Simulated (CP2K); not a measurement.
# A workflow on C8H16 (SMILES C[C@@H]1CCC[C@@H](C)C1)

Aim: a structure relaxation (singlet C8H16, AM1), then energy and gradient (doublet [C8H16]+, AM1), then a structure relaxation (doublet [C8H16]+, AM1), then energy and forces (singlet C8H16, AM1) of C8H16. 

The results are computed with CP2K 2026.2.

3 further runs of the same task are left out: 1 that didn't finish, 2 set aside as unsound or not needed.

**Experimental background.**

CRC Handbook of Chemistry and Physics quotes, for the gas at 298.15 K: heat of formation -42.2 kcal/mol.

How close the calculation comes is told below.

## (1) The system as given

C8H16 has 24 atoms, charge 0, and is taken as a singlet. SMILES: `C[C@@H]1CCC[C@@H](C)C1`. The coordinates come from a GFN2-xTB relaxation. This is one conformer, not always the lowest. The run starts from this shape.

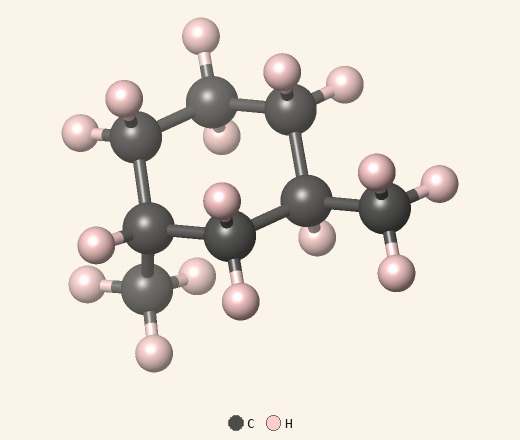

The structure, seen from a chosen angle (carbon dark grey, hydrogen pink).

## (2) A geometry optimisation at AM1 (run 1)

Contents of molecule.xyz:

```xyz
24

C      0.299820    -2.300620    -0.156970
C      0.362640    -1.169370     0.867850
C     -1.031820    -0.722220     1.317830
C     -1.771760     0.047870     0.228360
C     -0.952350     1.250350    -0.227490
C      0.417330     0.811420    -0.744340
C      1.241200     2.016050    -1.191740
C      1.153800     0.036270     0.349260
H     -0.227310    -3.156320     0.260210
H     -0.214940    -1.993500    -1.062300
H      1.304530    -2.618110    -0.428290
H      0.889600    -1.559980     1.747830
H     -0.926490    -0.075740     2.192940
H     -1.616990    -1.594110     1.618660
H     -1.966380    -0.605880    -0.623480
H     -2.738140     0.382620     0.612520
H     -1.488440     1.790030    -1.011730
H     -0.814750     1.934290     0.614030
H      0.271110     0.157220    -1.609930
H      2.209250     1.698510    -1.573010
H      1.408720     2.694300    -0.357530
H      0.724840     2.562250    -1.978240
H      2.121840    -0.300470    -0.029350
H      1.344680     0.715120     1.184910
```

Contents of molecule.inp:

```
&GLOBAL
  PROJECT molecule
  RUN_TYPE GEO_OPT
  PRINT_LEVEL LOW
&END

&FORCE_EVAL
  METHOD Quickstep
  &DFT
    CHARGE 0
    MULTIPLICITY 1
    ! Quickstep
    &QS
      METHOD AM1
      EPS_DEFAULT 1.0E-10
      &SE
        &COULOMB
          CUTOFF [angstrom] 50
          RC_RANGE [angstrom] 0
        &END
        &EXCHANGE
          CUTOFF [angstrom] 50
          RC_RANGE [angstrom] 0
        &END
      &END
    &END
    ! cluster boundary conditions
    &POISSON
      PERIODIC NONE
      POISSON_SOLVER ANALYTIC
    &END
    &SCF
      SCF_GUESS ATOMIC
      EPS_SCF 1.0E-06
      MAX_SCF 150
      ADDED_MOS 8
      &DIAGONALIZATION
        ALGORITHM STANDARD
      &END
      &MIXING
        METHOD DIRECT_P_MIXING
        ALPHA 0.4
      &END
    &END
    ! extra output
    &PRINT
      &MOMENTS
        PERIODIC F
        REFERENCE COM
        MAX_MOMENT 1
      &END
      &MULLIKEN OFF
      &END
      &HIRSHFELD OFF
      &END
    &END
  &END
  ! structure
  &SUBSYS
    ! vacuum box
    &CELL
      ABC [angstrom] 16.9 17.9 16.2
      PERIODIC NONE
    &END
    &TOPOLOGY
      COORD_FILE_NAME molecule.xyz
      COORD_FILE_FORMAT XYZ
      &CENTER_COORDINATES
      &END
    &END
  &END
&END

&MOTION
  &GEO_OPT
    OPTIMIZER BFGS
    MAX_ITER 100
    MAX_FORCE 4.5E-04
    RMS_FORCE 3.0E-04
  &END
  ! extra output
  &PRINT
    &TRAJECTORY
      &EACH
        GEO_OPT 1
      &END
    &END
    &FORCES ON
      &EACH
        GEO_OPT 1
      &END
    &END
    &RESTART OFF
    &END
    &RESTART_HISTORY OFF
    &END
  &END
&END
```

Launch:

```
$ OMP_NUM_THREADS=1 cp2k.psmp -i molecule.inp -o molecule.out
```

The log of the run, cut to the lines that bear on the results:

```text
CP2K| version string:                                       CP2K version 2026.2
[...]
 GLOBAL| Method name                                                        CP2K
[...]
 GLOBAL| Run type                                                        GEO_OPT
[...]
                             - Atoms:                                         24
[...]
                             - Spherical basis functions:                     48
[...]
 Number of electrons:                                                         48
[...]
     1 P_Mix/Diag. 0.40E+00    0.0     0.79618233       -30.3711343028 -3.04E+01
[...]
  *** SCF run converged in    14 steps ***
[...]
 ENERGY| Total FORCE_EVAL ( QS ) energy [hartree]            -45.793467694768339
[...]
 OPT| Step number                                                              0
[...]
 OPT| Total energy [hartree]                                      -45.7934676948
[...]
 OPT| Step number                                                             15
[...]
 OPT| Total energy [hartree]                                      -45.8029622591
[...]
 OPT| Step number                                                             16
[...]
     7 DIIS/Diag.  0.79E-07    0.0     0.00000022       -45.8029626661 -2.43E-09
  *** SCF run converged in     7 steps ***
  Core-core repulsion energy [eV]:                           5567.99244829183044
  Core Hamiltonian energy [eV]:                             -1872.77655190837663
  Two-electron integral energy [eV]:                        -9883.15579051713394
  Electronic energy [eV]:                                   -6814.35444716694292
  Total energy [eV]:                                        -1246.36199887511316
  Atomic reference energy [eV]:                              1244.30281557186549
  Heat of formation [kcal/mol]:                               -47.48589882148718
[...]
 ENERGY| Total FORCE_EVAL ( QS ) energy [hartree]            -45.802962666112819
[...]
```

Wall time 1.2 s (1 thread of Arm Neoverse N1, shared host); peak memory 0.14 GiB.

Step by step:

```csv
step,energy from the first frame kept (eV),largest force (eV/Å)
1,0.0000,0.5860
2,-0.0177,0.2627
3,-0.0203,0.2025
4,-0.0226,0.0620
5,-0.0232,0.0457
6,-0.0239,0.0264
7,-0.0246,0.0334
8,-0.0248,0.0290
9,-0.0249,0.0250
10,-0.0250,0.0166
11,-0.0251,0.0093
12,-0.0251,0.0058
13,-0.0252,0.0071
14,-0.0252,0.0073
15,-0.0252,0.0069
16,-0.0252,0.0031
17,-0.0252,0.0031
```

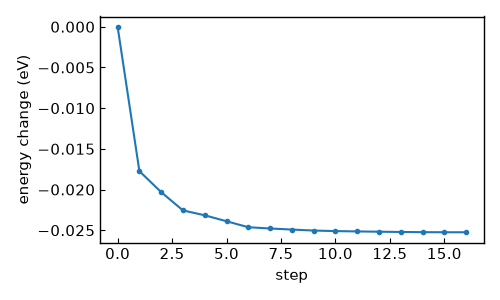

Energy along the run.

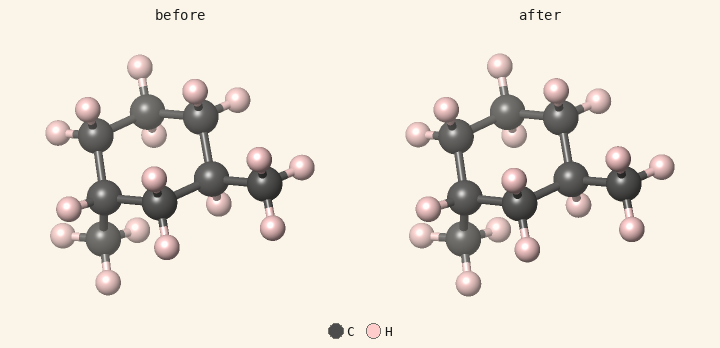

Before and after, at one scale.

After the run. Some bond lengths: C1–C2 1.514 Å, C2–C3 1.522 Å, C3–C4 1.514 Å, C4–C5 1.514 Å, C5–C6 1.521 Å, C6–C7 1.513 Å, C2–C8 1.521 Å, C6–C8 1.521 Å, C1–H9 1.117 Å, C1–H10 1.117 Å, C1–H11 1.117 Å, C2–H12 1.129 Å, C3–H13 1.122 Å, C3–H14 1.121 Å, C4–H15 1.122 Å, C4–H16 1.121 Å. Some angles: C1–C2–C3 111.7°, C1–C2–C8 111.8°, C3–C2–C8 110.9°, C2–C3–C4 112.7°, C3–C4–C5 111.5°, C4–C5–C6 111.1°, C5–C6–C7 110.6°, C5–C6–C8 110.5°, C7–C6–C8 110.4°, C2–C8–C6 112.9°.

## (3) The doublet cation: energy and gradient at AM1 (run 2)

Contents of molecule.xyz:

```xyz
24

C      9.020266     6.896356     7.847536
C      9.076178     8.023680     8.855941
C      7.683952     8.454401     9.294477
C      6.951439     9.240584     8.227735
C      7.764514    10.428016     7.758286
C      9.131665     9.989778     7.255206
C      9.945799    11.187738     6.816828
C      9.871333     9.210321     8.332103
H      8.479937     6.019013     8.278311
H      8.487889     7.215555     6.919370
H     10.052832     6.575251     7.568514
H      9.614086     7.634037     9.768952
H      7.778640     9.087918    10.216072
H      7.083435     7.547874     9.567890
H      6.727287     8.571789     7.355221
H      5.970191     9.597543     8.636808
H      7.217181    10.959846     6.937309
H      7.893990    11.154186     8.603216
H      8.981814     9.313828     6.365956
H     10.939051    10.859819     6.426271
H     10.115449    11.884286     7.673063
H      9.411681    11.744237     6.009563
H     10.849763     8.849390     7.920074
H     10.098278     9.898736     9.188898
```

Contents of gas.inp:

```
&global
  project gas
  run_type ENERGY_FORCE
  print_level MEDIUM
&end global

&force_eval
  method Quickstep
  &dft
    charge 1
    multiplicity 2
    lsd T
    # Quickstep
    &qs
      method AM1
      eps_default 1.0E-10
      &se
        &coulomb
          cutoff [angstrom] 50
          rc_range [angstrom] 0
        &end coulomb
        &exchange
          cutoff [angstrom] 50
          rc_range [angstrom] 0
        &end exchange
      &end se
    &end qs
    # cluster boundary conditions
    &poisson
      periodic NONE
      poisson_solver ANALYTIC
    &end poisson
    &scf
      scf_guess ATOMIC
      eps_scf 1.0E-06
      max_scf 80
      added_mos 8
      &diagonalization
        algorithm STANDARD
      &end diagonalization
      &mixing
        method DIRECT_P_MIXING
        alpha 0.4
      &end mixing
    &end scf
    # extra output
    &print
      &moments
        periodic F
        reference COM
        max_moment 1
      &end moments
      &mo ON
        energies T
        occupation_numbers T
        ndigits 6
        &each
          qs_scf 0
        &end each
        add_last NUMERIC
      &end mo
      &hirshfeld OFF
      &end hirshfeld
    &end print
  &end dft
  &subsys
    &cell
      abc [angstrom] 17 17.9 16.2
      periodic NONE
    &end cell
    &topology
      coord_file_name molecule.xyz
      coord_file_format XYZ
      &center_coordinates
      &end center_coordinates
    &end topology
  &end subsys
  &print
    &forces ON
    &end forces
  &end print
&end force_eval
```

Launch:

```
$ OMP_NUM_THREADS=1 cp2k.psmp gas.inp > gas.out
```

The log of the run, cut to the lines that bear on the results:

```text
CP2K| version string:                                       CP2K version 2026.2
[...]
 GLOBAL| Method name                                                        CP2K
[...]
 GLOBAL| Run type                                                   ENERGY_FORCE
[...]
                             - Atoms:                                         24
[...]
                             - Spherical basis functions:                     48
[...]
 Number of electrons:                                                         24
[...]
  *** SCF run converged in    64 steps ***
  Core-core repulsion energy [eV]:                           5567.99258595990341
  Core Hamiltonian energy [eV]:                             -1862.04142575600167
  Two-electron integral energy [eV]:                        -9883.96767303182605
  Electronic energy [eV]:                                   -6804.02526227191538
  Total energy [eV]:                                        -1236.03267631201152
  Atomic reference energy [eV]:                              1244.30281557186549
  Heat of formation [kcal/mol]:                               190.71395708856130
[...]
 ENERGY| Total FORCE_EVAL ( QS ) energy [hartree]            -45.423367030058472
[...]
```

It took 0.85 s on 1 thread of Arm Neoverse N1, shared host; peak memory 0.14 GiB.

(Continued in part 2 of 3.)
